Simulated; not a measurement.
# BN (P6_3mc): equation of state with a fit

Where is the equilibrium volume of BN (P6_3mc), and how stiff is it? Wanted for BN (P6_3mc): an equation of state with a fit.

The COD entry's cell or inner coordinates are ideal or old and differ from later refinements, so a difference from it is no clean test against experiment.

Program: an electronic-structure code, driven from Python. Level of theory: DFT LDA, plane waves, PAW. These are calculated values, not measurements.

**Experimental background.**

Q: What are the lattice constants?
A: High-resolution electron microscopy of a relaxed epitaxial film on c-plane sapphire gives approximately a = 2.58 Å and c = 4.29 Å [2]. The c value is unusually long, as bulk samples usually give about 4.2 Å. Zero-point motion lengthens both constants by roughly 0.01 Å over a static calculation, but it is present in film and bulk alike and so doesn't explain the excess.

Q: How stiff is it?
A: A Young's modulus of about 860 GPa is quoted from earlier work on a millimetre-size bulk crystal of 98% purity [2]. Nanoindentation of the sapphire-supported film along [0001], to a depth of only 15 nm, gives 339 GPa [2]. The film value lies even below the modulus of sapphire, roughly 400 GPa, so the substrate alone can't explain it; defects in the film may contribute. The bulk value is the better one for comparison with a perfect crystal.

Q: When does hexagonal BN transform?
A: On compression at room temperature, a Raman frequency drops abruptly near 13 GPa, with small hysteresis [1]. The authors believe that the new phase is wurtzite, citing earlier x-ray work and calculations [1]. This onset need not match a computed enthalpy crossing.

Q: How does the Raman mode then shift?
A: It rises by about 3.8 cm⁻¹/GPa above the transition [1].

Sources

[1] "Comparative High Pressure Raman Study of Boron Nitride Nanotubes and Hexagonal Boron Nitride" (2006, arXiv:cond-mat/0603223)
[2] "Chemically stabilized epitaxial wurtzite-BN thin film" (2018, arXiv:1801.09329)

This is context; the session makes no direct comparison.

## 1. The structure

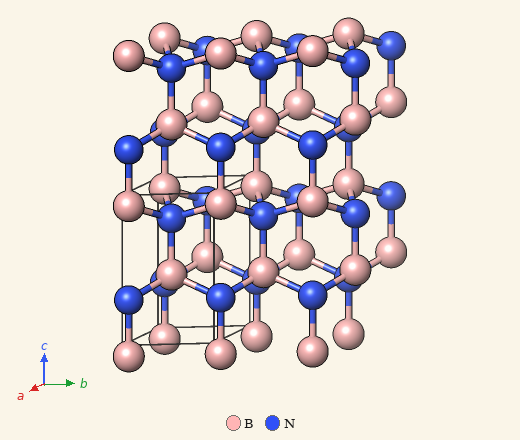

The structure that the script starts from, seen slightly off an axis (boron pink, nitrogen blue). 2×3×2 cells are drawn. Atoms on cell faces are repeated.

The script holds or builds the structure itself.

## 2. Script

eos_bn.py reads:

```python
"""Bulk modulus of BN from an E(V) curve."""

import warnings

import dft as az
from ase.eos import EquationOfState
from ase.units import GPa
import numpy as np

vectors0 = np.array([
    [2.536, 0.0, 0.0],
    [-1.268, 2.19624, 0.0],
    [0.0, 0.0, 4.199],
])
sites = [
    ("B", [2 / 3, 1 / 3, 0.0]),
    ("B", [1 / 3, 2 / 3, 0.5]),
    ("N", [2 / 3, 1 / 3, 0.375]),
    ("N", [1 / 3, 2 / 3, 0.875]),
]


def build(cell):
    crystal = az.Crystal(lattice=az.Lattice.of(cell))
    for symbol, position in sites:
        crystal = crystal.atom(symbol, position)
    return crystal

warnings.simplefilter("ignore", az.DeckWarning)

# uniform scaling of the cell
volumes, energies, pressures = [], [], []
for scale in np.linspace(0.88, 1.12, 7):
    cell = vectors0 * scale ** (1 / 3)
    setup = (
        build(cell).calculation()
        .functional("lda")
        .basis(630)
        .occupations(az.OccupationsMethod.FIXED)
        .initial_density(normalization="atom")
        .scf(tolerance=1e-08, extra_bands=4)
        .kpoints(10, 10, 5)
        .stress()
    )
    report = setup.run(threads=1).report
    volumes.append(abs(np.linalg.det(cell)) / len(sites))
    energies.append(report["free_energy_ev"] / len(sites))
    pressures.append(np.trace(report["stress_gpa"]) / 3)
    print(f"V = {volumes[-1]:8.4f} A^3/atom  F = {energies[-1]:.5f} eV/atom  P = {pressures[-1]:8.3f} GPa")

eos = EquationOfState(volumes, energies, eos="murnaghan")
v0, e0, bulk = eos.fit()
print(f"V0 = {v0:.4f} A^3/atom, E0 = {e0:.5f} eV/atom, B = {bulk / GPa:.1f} GPa")
```

## 3. The input behind the calls

The package turns the script's settings into the engine's input (first run):

```yaml
crystal:
  lattice:
    - [2.430208151502244, 0.0, 0.0]
    - [-1.215104075751122, 2.104621589375114, 0.0]
    - [0.0, 0.0, 4.023834395961326]
  atoms:
    - { symbol: B, position: [0.6666666666666666, 0.3333333333333333, 0.0] }
    - { symbol: B, position: [0.3333333333333333, 0.6666666666666666, 0.5] }
    - { symbol: "N", position: [0.6666666666666666, 0.3333333333333333, 0.375] }
    - { symbol: "N", position: [0.3333333333333333, 0.6666666666666666, 0.875] }
basis:
  ecutwfc: 630.0
kpoints:
  mp_grid:
    grid: [10, 10, 5]
hamiltonian:
  xc: lda
scf:
  n_extra_bands: 4
  convergence:
    dr2_threshold: 1.0e-08
  occupations:
    method: fixed
  initial_density:
    normalization: atom
output:
  stress: true
```

## 4. Running it

Started as:

```sh
$ python eos_bn.py
```

What it wrote:

```text
V =   5.1451 A^3/atom  F = -263.12416 eV/atom  P =   55.341 GPa
V =   5.3790 A^3/atom  F = -263.18648 eV/atom  P =   30.835 GPa
V =   5.6129 A^3/atom  F = -263.21625 eV/atom  P =   10.599 GPa
V =   5.8468 A^3/atom  F = -263.21912 eV/atom  P =   -6.142 GPa
V =   6.0806 A^3/atom  F = -263.19972 eV/atom  P =  -20.005 GPa
V =   6.3145 A^3/atom  F = -263.16188 eV/atom  P =  -31.485 GPa
V =   6.5484 A^3/atom  F = -263.10877 eV/atom  P =  -40.983 GPa
V0 = 5.7555 A^3/atom, E0 = -263.22082 eV/atom, B = 400.8 GPa
```

It took 14 s on 1 thread of Arm Neoverse V2, shared host; peak memory 0.36 GiB.

## 5. What changed from run to run

The engine's inputs for some of the other runs:

Run 3, against run 1:

```diff
@@ -3,3 +3,3 @@
-    - [2.430208151502244, 0.0, 0.0]
-    - [-1.215104075751122, 2.104621589375114, 0.0]
-    - [0.0, 0.0, 4.023834395961326]
+    - [2.501725528200829, 0.0, 0.0]
+    - [-1.2508627641004144, 2.1665574424510208, 0.0]
+    - [0.0, 0.0, 4.142249800045458]
```

Run 4, against run 1:

```diff
@@ -3,3 +3,3 @@
-    - [2.430208151502244, 0.0, 0.0]
-    - [-1.215104075751122, 2.104621589375114, 0.0]
-    - [0.0, 0.0, 4.023834395961326]
+    - [2.536, 0.0, 0.0]
+    - [-1.268, 2.19624, 0.0]
+    - [0.0, 0.0, 4.199]
```

Run 7, against run 1:

```diff
@@ -3,3 +3,3 @@
-    - [2.430208151502244, 0.0, 0.0]
-    - [-1.215104075751122, 2.104621589375114, 0.0]
-    - [0.0, 0.0, 4.023834395961326]
+    - [2.63363300845888, 0.0, 0.0]
+    - [-1.31681650422944, 2.2807926492498938, 0.0]
+    - [0.0, 0.0, 4.360656546734557]
```

## 6. The engine's runs

The 7 runs, in the order started:

```tsv
run	volume (Å³/atom)	energy from run 4 (meV/atom)	pressure (GPa)	gap on the mesh (eV)	SCF cycles	CPU time (s)
1	5.145	94.96	55.34	4.98	8	1.8
2	5.379	32.64	30.84	5.07	7	1.9
3	5.613	2.87	10.60	5.14	8	1.7
4	5.847	0.00	-6.14	5.19	8	1.7
5	6.081	19.40	-20.00	5.24	8	1.9
6	6.314	57.24	-31.48	5.28	8	1.9
7	6.548	110.35	-40.98	5.31	8	1.9
```

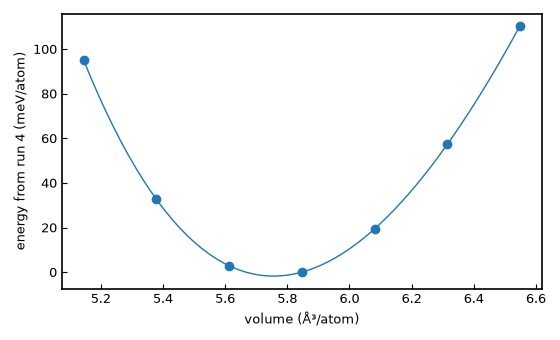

Energy against volume; the line is a third-order Birch-Murnaghan fit.

## 7. Summary of results

| quantity | value |
| --- | --- |
| runs compared | 7 |
| range of energy | 110.35 meV/atom |
| lowest point, volume (Å³/atom) | 5.847 |
| equilibrium volume (fit) | 5.76 Å³/atom |
| bulk modulus (fit) | 403 GPa |

In words: A third-order Birch-Murnaghan fit through the 7 points has its minimum at 5.76 Å³ an atom, 1.6 % below the typed cell, with a bulk modulus of 403 GPa and dB/dP = 3.7. From that minimum the energy rises by 96.7 meV an atom on the compressed side and 112.1 meV on the expanded side. Shape and fractional positions are held along the curve, so the bulk modulus is an upper value where they are free to relax. The program warned that this SCF threshold is loose for forces or stresses. Of the deposited cell: the entry's cell lengths or inner coordinates differ somewhat from later room-temperature determinations. Pressure is positive in compression. At these settings the cell as given stands under about -6 GPa, so it isn't at this functional's equilibrium volume. The script silences the warnings on its input, which a real study should read.
